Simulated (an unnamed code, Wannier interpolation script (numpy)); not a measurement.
## SnSb: Hall response under strain

Aim: follow the Hall conductivities of SnSb as the cell is strained.

Program: the unnamed code. Level of theory: PBE, plane waves, spinors with spin–orbit coupling; Wannier interpolation. Results are calculated unless marked as measured.

## Step 1: The starting structure

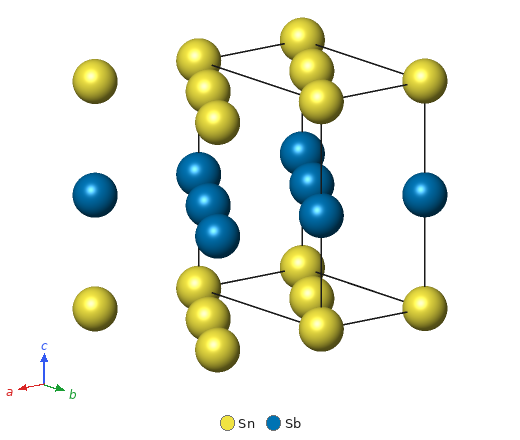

Start, viewed from a free direction; tin yellow, antimony blue. 2×1×1 cells are drawn. This picture shows the conventional cell, with its axes. Some periodic images of atoms are drawn too.

The cell is taken from the Materials Project. The cell comes from a database of computed structures and need not be a phase that has been made.

## Step 2: Self-consistent run, the unnamed code

A spin Hall current needs spin–orbit coupling here, so the states are spinors from the start. The run fixes the density and the energy scale for the windows of the Wannier step. A path through the zone is solved too, as a test for the model.

The input, input.yaml:

```yaml
crystal:
  lattice:
    - [1.726518664, -2.6947401417, 0.0]
    - [1.726518664, 2.6947401417, 0.0]
    - [-0.0399287756, 0.0, 6.2440223749]
  atoms:
    - { symbol: Sn, position: [0.0, 0.0, 0.0] }
    - { symbol: Sb, position: [0.0, 0.0, 0.5] }
kpoints:
  mp_grid: { grid: [7, 7, 4] }
  band_path:
    path:
      - [0.0, 0.0, 0.0]
      - [-0.5, 0.5, 0.0]
      - [-0.5, 0.5, 0.5]
      - [0.0, 0.0, 0.5]
      - [0.0, 0.0, 0.0]
      - [-0.5, 0.0, 0.5]
    npoints: 15
scf:
  occupations: { method: fermi_dirac, width: 0.05 }
  n_extra_bands: 9
  max_iter: 120
hamiltonian:
  xc: pbe
magnetization:
  noncollinear: true
  spin_orbit: true
output:
  write_bands: true
  eigenvalues: true
checkpoint:
  write: ck
```

Started as:

```console
dft run input.yaml --threads 4 --pin off --max-ram 9216MiB --backend cpu --events-out ev --progress --plain --runs-dir out
```

Numbers of over 12 decimals in the logs are rounded to 6 here.

Log:

```text
scf.n_extra_bands = 9 over 29 filled bands (N_el = 29.0): the run solves 38 bands
Engine: dft, x86_64-unknown-linux-gnu
Pseudopotentials: kind: paw_fr
Pseudopotential: Sn, paw_fr, valence charge 14, recommended cutoff 420 eV (normal), Sn.paw#standard-fr
Pseudopotential: Sb, paw_fr, valence charge 15, recommended cutoff 420 eV (normal), Sb.paw#standard-fr
Functional definition: PBE
[...]
k-point 0: bands = [... 25 lower, 4.9658, 13.8124, 13.8124, 14.6436, 14.6436, 15.6906, 15.6906, 17.6661, ... 5 higher]
  k-point 1: bands = [... 25 lower, 6.1612, 11.7428, 11.7428, 14.5791, 14.5791, 15.8008, 15.8008, 17.3510, ... 5 higher]
  k-point 2: bands = [... 25 lower, 8.3582, 9.0399, 9.0399, 14.6965, 14.6965, 15.9529, 15.9529, 17.0410, ... 5 higher]
  k-point 59: bands = [... 25 lower, 6.2506, 7.7384, 7.7384, 11.1318, 11.1318, 11.7693, 11.7693, 12.4301, ... 5 higher]
[key lines of the parts left out:]
SCF converged after 8 iterations
Magnetization: |M| = 0.0000 μB,  M = (+0.0000, +0.0000, +0.0000) μB
Free energy (F): -12513.043389 eV
Fermi energy:    10.049758 eV
```

The job ended after 7 s (4 threads of Intel Xeon Platinum 8488C (Sapphire Rapids), shared host; peak memory 0.76 GiB; 26 s of CPU time).

Read from the output:

| Quantity | Value |
| --- | --- |
| Fermi energy | 10.05 eV |

The run, held to time reversal, converged; its Fermi energy lies at 10.05 eV on this program's zero.

## Step 3: Wannier functions

Hall sums need up to millions of k-points, far too many to solve directly. Wannier functions carry the Hamiltonian from a coarse mesh to any point. States in the frozen window are kept exactly on the mesh, and the wide outer window gives the s and p orbitals states to project on.

Trial orbitals: Sn 5s, Sn 5p, Sb 5s and Sb 5p (16 spinor functions). The windows are counted from the Fermi energy of the run before: outer to 13.7 eV above it, frozen to 1.5 eV.

input.yaml, the sections that differ from step 2:

```yaml
kpoints:
  mp_grid: { grid: [7, 7, 4] }
checkpoint:
  read: ck
output:
  wannier:
    kmesh: [5, 5, 3]
    projections:
      - { species: Sn, l: s, shell: 5 }
      - { species: Sn, l: p, shell: 5 }
      - { species: Sb, l: s, shell: 5 }
      - { species: Sb, l: p, shell: 5 }
    seedname: w
    disentanglement: { window: [-1.96, 23.74], frozen_window: [-1.96, 11.59] }
# crystal, scf, hamiltonian, magnetization: as in step 2
```

Log:

```text
[...]
Crystal: 2 atoms, lattice volume = 58.101 Å³
Basis set: ecut = 420 eV, 1133 PW (Γ)
Bands: 38, of which v1, the nominal top of the filled ones, is band 29 counted from 1 (28 counted from 0)
Symmetry: 4 space group operations + 4 with time reversal
[...]
k-points: 60 of 196
Projection manifold: j_resolved (fully-relativistic pseudo-atomic orbitals)
[...]
k-point 0: bands = [... 25 lower, 4.9658, 13.8124, 13.8124, 14.6436, 14.6436, 15.6907, 15.6907, 17.6661, ... 5 higher]
  k-point 1: bands = [... 25 lower, 6.1612, 11.7429, 11.7429, 14.5792, 14.5792, 15.8009, 15.8009, 17.3511, ... 5 higher]
  k-point 2: bands = [... 25 lower, 8.3583, 9.0399, 9.0399, 14.6966, 14.6966, 15.9530, 15.9530, 17.0410, ... 5 higher]
  k-point 59: bands = [... 25 lower, 6.2506, 7.7384, 7.7384, 11.1319, 11.1319, 11.7694, 11.7694, 12.4301, ... 5 higher]
[key lines of the parts left out:]
SCF converged after 3 iterations
Magnetization: |M| = 0.0000 μB,  M = (+0.0000, +0.0000, +0.0000) μB
Free energy (F): -12513.043389 eV
Fermi energy:    10.049799 eV
```

Elapsed: 14 s, on 4 threads; peak memory 0.79 GiB; 47 s of CPU time.

The run warns that some states missed the solver's threshold; the test on the path below shows whether that reached the model.

The run wrote the overlaps, projections and energies for the next step.

## Step 4: Sums over the zone

The spin Berry curvature peaks sharply where spin–orbit coupling splits states near the Fermi energy, so the sum is repeated on finer meshes, and a temperature smooths the occupation step.

A script picks the subspace from the projections, lowers the spread by a short descent, and takes spin and orbital operators from the orthonormalised projections. Pairs of states closer than 0.02 eV are damped in the spin and orbital sums (the key broadening serves the optics alone). Meshes are rounded to multiples of the Wannier mesh, and the results are averaged over the point group, which imposes its zeros and equalities. The tops of the windows are set anew from the energies on the Wannier mesh. 

The input, berry.in:

```
seed = w
model = projections
fermi_energy = 10.04976
temperature = 300
threads = 4
electrons = 9
meshes = 30 30 18  65 65 39  100 100 60
reduce_mesh = true
outer_window = -1.96 23.14
frozen_window = -1.96 12.55
subspace_iterations = 15
spread_steps = 150
start = atomic
broadening = 0.1
bands_file = bands.tsv
path = 0 0 0  -0.5 0.5 0  -0.5 0.5 0.5  0 0 0.5  0 0 0  -0.5 -0 0.5
check_window = 1.5
```

Started as:

```console
python berry.py berry.in
```

Log:

```text
Wannier interpolation of Berry-phase quantities

 bands 52, functions 16, k-points 75 (5 5 3), neighbours 12
 states in the outer window: 24 to 30; frozen: 6 to 14
 subspace: Omega_I = 24.7770 A^2 after 15 iterations; least singular value of the projections 3.85e-01; spread descent 14 steps; share on the trial orbitals 0.9924
 total spread 36.4664 A^2
   n      centre (A)                     spread (A^2)
   1    0.0000    0.0000    0.0000     1.6700
   2    0.0000    0.0000    0.0000     1.6700
   3    0.0000    0.0000    0.0000     2.7068
   4    0.0000    0.0000    0.0000     2.7068
   5    0.0000    0.0000    0.0000     2.6284
   6    0.0000    0.0000    0.0000     2.6284
[...]
sums are averaged over 8 operations of the point group (4 with time reversal)
 Fermi level of the model for 9 electrons at 300 K: 10.0644 eV (+15 meV from the typed one)

 bands on the path within 1.5 eV of the Fermi level: miss against the run's own, r.m.s. 120.1 meV, largest 257 meV (336 levels)
 model ready after 5 s

 anomalous Hall conductivity at the Fermi level (S/cm)
   mesh            T = 0: yz          zx          xy    |  T: yz          zx          xy       seconds   points summed
   30   30   18          0.0         0.0         0.0  |         0.0         0.0         0.0       1.9     16200
   65   65   39          0.0         0.0         0.0  |         0.0         0.0         0.0       5.3     44625
  100  100   60          0.0         0.0         0.0  |         0.0         0.0         0.0      21.0    158400
 mesh 30 30 18: spin Hall z:xy x:yz y:zx      27.6     114.9     129.4; orbital    1833.8   -1517.7    -763.1; Nernst   0.000   0.000   0.000
 mesh 65 65 39: spin Hall z:xy x:yz y:zx      44.3     113.6     137.9; orbital    1885.3   -1518.6    -710.1; Nernst   0.000   0.000   0.000
 mesh 100 100 60: spin Hall z:xy x:yz y:zx      34.3     123.0     135.7; orbital    1875.3   -1526.0    -749.4; Nernst   0.000   0.000   0.000
 largest part removed by the averaging on the shifted mesh 30 30 18 (noise of model and mesh): ahc 0, shc 10, ohc 95

 at the Fermi level, T = 300 K: states below 9.000, density of states 1.031 /eV a cell
[...]
plasma energies xx yy zz (eV):   10.505   11.055    9.071
[...]
spin Hall conductivity ((hbar/e) S/cm); rows current, columns field
   x         0.0       -2.6        0.0
             0.4        0.0      123.0
             0.0     -128.7        0.0
   y        -1.7        0.0      -84.4
             0.0        0.3        0.0
           135.7        0.0       -0.2
   z         0.0       34.3        0.0
           -23.4        0.0       -9.0
             0.0        7.3        0.0
 orbital (atom-centred) Hall conductivity ((hbar/e) S/cm); rows current, columns field
   x         0.0      -32.8        0.0
            20.9        0.0    -1526.0
             0.0      965.4        0.0
   y       -38.3        0.0      948.8
             0.0      -18.1        0.0
          -749.4        0.0       23.9
   z         0.0     1875.3        0.0
         -2089.4        0.0      -10.0
             0.0       64.9        0.0
[...]
done after 33 s
```

It took 34 s on 4 threads; peak memory 0.24 GiB; 2 min of CPU time.

The model misses the run's bands near the Fermi energy by more than 50 meV r.m.s. or 400 meV, so its sums are not taken as properties.

This step gave:

```yaml
least_singular_value_of_the_projections: 0.3847
miss_along_the_path_near_the_fermi_energy_r_m_s: 0.1201 eV
miss_along_the_path_near_the_fermi_energy_largest: 0.2571 eV
```

## Step 5: SCF on spinors, the unnamed code

The cell is changed (volume strain +0.060, counted from the unstrained cell), and the chain is run anew.

The cell differs from the one that the last finished run ended in (a 3.200 → 3.263 Å, b 3.200 → 3.263 Å, c 6.244 → 6.367 Å).

input.yaml, the sections that differ from step 3:

```yaml
crystal:
  lattice:
    - [1.76038057, -2.7475916, 0.0]
    - [1.76038057, 2.7475916, 0.0]
    - [-0.04071189, 0.0, 6.36648528]
  atoms:
    - { symbol: Sn, position: [0.0, 0.0, 0.0] }
    - { symbol: Sb, position: [0.0, 0.0, 0.5] }
kpoints:
  mp_grid: { grid: [7, 7, 4] }
  band_path:
    path:
      - [0.0, 0.0, 0.0]
      - [-0.5, 0.5, 0.0]
      - [-0.5, 0.5, 0.5]
      - [0.0, 0.0, 0.5]
      - [0.0, 0.0, 0.0]
      - [-0.5, 0.0, 0.5]
    npoints: 15
output:
  write_bands: true
  eigenvalues: true
checkpoint:
  write: ck
# scf, hamiltonian, magnetization: as in step 3
```

Started as:

```console
dft run input.yaml --threads 4 --pin off --max-ram 9216MiB --backend cpu --events-out ev --progress --plain --runs-dir out
```

Log:

```text
[...]
Crystal: 2 atoms, lattice volume = 61.587 Å³
Basis set: ecut = 420 eV, 1211 PW (Γ)
Bands: 38, of which v1, the nominal top of the filled ones, is band 29 counted from 1 (28 counted from 0)
Symmetry: 4 space group operations + 4 with time reversal
[...]
k-points: 60 of 196
Projection manifold: j_resolved (fully-relativistic pseudo-atomic orbitals)
[...]
k-point 0: bands = [... 25 lower, 4.4781, 12.7709, 12.7709, 13.5209, 13.5209, 14.4961, 14.4961, 16.3420, ... 5 higher]
  k-point 1: bands = [... 25 lower, 5.5732, 10.8641, 10.8641, 13.4073, 13.4073, 14.5866, 14.5866, 16.0747, ... 5 higher]
  k-point 2: bands = [... 25 lower, 7.6167, 8.3206, 8.3206, 13.5008, 13.5008, 14.7128, 14.7128, 15.8122, ... 5 higher]
  k-point 59: bands = [... 25 lower, 5.6081, 7.0521, 7.0521, 10.2029, 10.2029, 10.7851, 10.7851, 11.4795, ... 5 higher]
[key lines of the parts left out:]
SCF converged after 8 iterations
Magnetization: |M| = 0.0000 μB,  M = (+0.0000, +0.0000, +0.0000) μB
Free energy (F): -12513.019135 eV
Fermi energy:    9.215326 eV
```

It took 7.5 s on 4 threads; peak memory 0.77 GiB.

Read from the output:

| Item | Value |
| --- | --- |
| Fermi energy | 9.215 eV |

The run, held to time reversal, converged; its Fermi energy lies at 9.22 eV on this program's zero.

## Step 6: Wannier functions

The Wannier step is made anew for this run.

Trial orbitals: Sn 5s, Sn 5p, Sb 5s and Sb 5p (16 spinor functions). The windows are counted from the Fermi energy of the run before: outer to 13.2 eV above it, frozen to 1.5 eV.

input.yaml, the sections that differ from step 5:

```yaml
kpoints:
  mp_grid: { grid: [7, 7, 4] }
checkpoint:
  read: ck
output:
  wannier:
    kmesh: [5, 5, 3]
    projections:
      - { species: Sn, l: s, shell: 5 }
      - { species: Sn, l: p, shell: 5 }
      - { species: Sb, l: s, shell: 5 }
      - { species: Sb, l: p, shell: 5 }
    seedname: w
    disentanglement: { window: [-2.4, 22.46], frozen_window: [-2.4, 10.72] }
# crystal, scf, hamiltonian, magnetization: as in step 5
```

Log:

```text
[...]
Crystal: 2 atoms, lattice volume = 61.587 Å³
Basis set: ecut = 420 eV, 1211 PW (Γ)
Bands: 38, of which v1, the nominal top of the filled ones, is band 29 counted from 1 (28 counted from 0)
Symmetry: 4 space group operations + 4 with time reversal
[...]
k-points: 60 of 196
Projection manifold: j_resolved (fully-relativistic pseudo-atomic orbitals)
[...]
k-point 0: bands = [... 25 lower, 4.4781, 12.7709, 12.7709, 13.5209, 13.5209, 14.4961, 14.4961, 16.3421, ... 5 higher]
  k-point 1: bands = [... 25 lower, 5.5732, 10.8641, 10.8641, 13.4073, 13.4073, 14.5866, 14.5866, 16.0747, ... 5 higher]
  k-point 2: bands = [... 25 lower, 7.6167, 8.3207, 8.3207, 13.5008, 13.5008, 14.7128, 14.7128, 15.8123, ... 5 higher]
  k-point 59: bands = [... 25 lower, 5.6081, 7.0521, 7.0521, 10.2028, 10.2028, 10.7851, 10.7851, 11.4795, ... 5 higher]
[key lines of the parts left out:]
SCF converged after 3 iterations
Magnetization: |M| = 0.0000 μB,  M = (+0.0000, +0.0000, +0.0000) μB
Free energy (F): -12513.019135 eV
Fermi energy:    9.215339 eV
```

Wall time 15 s (4 threads); peak memory 0.8 GiB; 51 s of CPU time.

The run warns that some states missed the solver's threshold; the test on the path below shows whether that reached the model.

The run wrote the overlaps, projections and energies for the next step.

## Step 7: Sums over the zone

The script again builds its own model from the overlaps and sums it.

The input, berry.in:

```
seed = w
model = projections
fermi_energy = 9.21533
temperature = 300
threads = 4
electrons = 9
meshes = 30 30 18  65 65 39  95 95 57
reduce_mesh = true
outer_window = -2.4 21.90
frozen_window = -2.4 11.59
subspace_iterations = 15
spread_steps = 150
start = atomic
broadening = 0.1
bands_file = bands.tsv
path = 0 0 0  -0.5 0.5 0  -0.5 0.5 0.5  0 0 0.5  0 0 0  -0.5 -0 0.5
check_window = 1.5
```

Started as:

```console
python berry.py berry.in
```

Log:

```text
Wannier interpolation of Berry-phase quantities

 bands 52, functions 16, k-points 75 (5 5 3), neighbours 12
 states in the outer window: 24 to 30; frozen: 6 to 14
 subspace: Omega_I = 24.9692 A^2 after 15 iterations; least singular value of the projections 4.12e-01; spread descent 14 steps; share on the trial orbitals 0.9929
 total spread 36.7650 A^2
   n      centre (A)                     spread (A^2)
   1    0.0000    0.0000    0.0000     1.6741
   2    0.0000    0.0000    0.0000     1.6741
   3    0.0000    0.0000    0.0000     2.7345
   4    0.0000    0.0000    0.0000     2.7345
   5    0.0000    0.0000    0.0000     2.6528
   6    0.0000    0.0000    0.0000     2.6528
[...]
sums are averaged over 8 operations of the point group (4 with time reversal)
 Fermi level of the model for 9 electrons at 300 K: 9.2221 eV (+7 meV from the typed one)

 bands on the path within 1.5 eV of the Fermi level: miss against the run's own, r.m.s. 106.3 meV, largest 238 meV (366 levels)
 model ready after 5 s

 anomalous Hall conductivity at the Fermi level (S/cm)
   mesh            T = 0: yz          zx          xy    |  T: yz          zx          xy       seconds   points summed
   30   30   18          0.0         0.0         0.0  |         0.0         0.0         0.0       2.6     16200
   65   65   39          0.0         0.0         0.0  |         0.0         0.0         0.0       5.9     44625
   95   95   57          0.0         0.0         0.0  |         0.0         0.0         0.0      22.0    135750
 mesh 30 30 18: spin Hall z:xy x:yz y:zx      68.8     128.1     120.5; orbital    1881.1   -1344.3    -711.4; Nernst   0.000   0.000   0.000
 mesh 65 65 39: spin Hall z:xy x:yz y:zx      84.3     139.2     114.5; orbital    1910.7   -1358.4    -688.9; Nernst   0.000   0.000   0.000
 mesh 95 95 57: spin Hall z:xy x:yz y:zx      72.4     135.0     109.9; orbital    1905.6   -1369.6    -729.7; Nernst   0.000   0.000   0.000
 largest part removed by the averaging on the shifted mesh 30 30 18 (noise of model and mesh): ahc 0, shc 13, ohc 67

 at the Fermi level, T = 300 K: states below 9.001, density of states 1.099 /eV a cell
[...]
plasma energies xx yy zz (eV):   10.025   10.615    8.573
[...]
spin Hall conductivity ((hbar/e) S/cm); rows current, columns field
   x         0.0       -1.5        0.0
            -0.3        0.0      135.0
             0.0     -147.4        0.0
   y        -0.9        0.0      -65.9
             0.0       -0.2        0.0
           109.9        0.0       -0.2
   z         0.0       72.4        0.0
           -65.7        0.0       -7.7
             0.0        7.2        0.0
 orbital (atom-centred) Hall conductivity ((hbar/e) S/cm); rows current, columns field
   x         0.0      -30.5        0.0
            18.5        0.0    -1369.6
             0.0      893.9        0.0
   y       -34.1        0.0      812.0
             0.0      -19.6        0.0
          -729.7        0.0       25.4
   z         0.0     1905.6        0.0
         -2034.4        0.0       -9.1
             0.0       62.5        0.0
[...]
done after 35 s
```

Wall time 36 s (4 threads); peak memory 0.24 GiB; 2.2 min of CPU time.

The model misses the run's bands near the Fermi energy by more than 50 meV r.m.s. or 400 meV, so its sums are not taken as properties.

Numbers from this step:

```yaml
least_singular_value_of_the_projections: 0.4118
miss_along_the_path_near_the_fermi_energy_r_m_s: 0.1063 eV
miss_along_the_path_near_the_fermi_energy_largest: 0.2385 eV
```

## Step 8: The state with spin–orbit coupling, the unnamed code

The cell is changed (volume strain -0.030, counted from the unstrained cell), and the chain is run anew.

The cell differs from the one that the last finished run ended in (a 3.263 → 3.168 Å, b 3.263 → 3.168 Å, c 6.367 → 6.181 Å).

input.yaml, the sections that differ from step 6:

```yaml
crystal:
  lattice:
    - [1.70907789, -2.66751868, 0.0]
    - [1.70907789, 2.66751868, 0.0]
    - [-0.03952543, 0.0, 6.18094713]
  atoms:
    - { symbol: Sn, position: [0.0, 0.0, 0.0] }
    - { symbol: Sb, position: [0.0, 0.0, 0.5] }
kpoints:
  mp_grid: { grid: [7, 7, 4] }
  band_path:
    path:
      - [0.0, 0.0, 0.0]
      - [-0.5, 0.5, 0.0]
      - [-0.5, 0.5, 0.5]
      - [0.0, 0.0, 0.5]
      - [0.0, 0.0, 0.0]
      - [-0.5, 0.0, 0.5]
    npoints: 15
output:
  write_bands: true
  eigenvalues: true
checkpoint:
  write: ck
# scf, hamiltonian, magnetization: as in step 6
```

Started as:

```console
dft run input.yaml --threads 4 --pin off --max-ram 9216MiB --backend cpu --events-out ev --progress --plain --runs-dir out
```

Log:

```text
[...]
Crystal: 2 atoms, lattice volume = 56.358 Å³
Basis set: ecut = 420 eV, 1113 PW (Γ)
Bands: 38, of which v1, the nominal top of the filled ones, is band 29 counted from 1 (28 counted from 0)
Symmetry: 4 space group operations + 4 with time reversal
[...]
k-points: 60 of 196
Projection manifold: j_resolved (fully-relativistic pseudo-atomic orbitals)
[...]
k-point 0: bands = [... 25 lower, 5.2312, 14.3731, 14.3731, 15.2567, 15.2567, 16.3366, 16.3366, 18.2621, ... 5 higher]
  k-point 1: bands = [... 25 lower, 6.4829, 12.2204, 12.2204, 15.2161, 15.2161, 16.4580, 16.4580, 18.0486, ... 5 higher]
  k-point 2: bands = [... 25 lower, 8.7626, 9.4328, 9.4328, 15.3474, 15.3474, 16.6251, 16.6251, 17.7108, ... 5 higher]
  k-point 59: bands = [... 25 lower, 6.6035, 8.1174, 8.1174, 11.6351, 11.6351, 12.3064, 12.3064, 12.9486, ... 5 higher]
[key lines of the parts left out:]
SCF converged after 8 iterations
Magnetization: |M| = 0.0000 μB,  M = (+0.0000, +0.0000, +0.0000) μB
Free energy (F): -12513.033821 eV
Fermi energy:    10.507553 eV
```

Wall time 8.4 s (4 threads); peak memory 0.74 GiB; 31 s of CPU time.

Read from the output:

```yaml
fermi_energy: 10.51 eV
```

The run, held to time reversal, converged; its Fermi energy lies at 10.51 eV on this program's zero.

[end of part 1 of 2]

[Logs and program files are shortened in this print: banners, set-up blocks, solver, clock and traceback lines can be left out without a mark of their own.]

[Logs are printed without paths, hosts, clocks, repeated set-up lines and the standing remarks that a program may print on its own settings, such as how far it seeks lower states.]

[Hosts, paths, dates, database ids (printed as entryN), source tags and the programs' standing remarks are cut or masked in the printed files.]

[Where a cell is said to come from a database of computed structures, the database is the Materials Project.]

[Lattice constants of own cells that a recipe calls measured were typed without a cited source.]
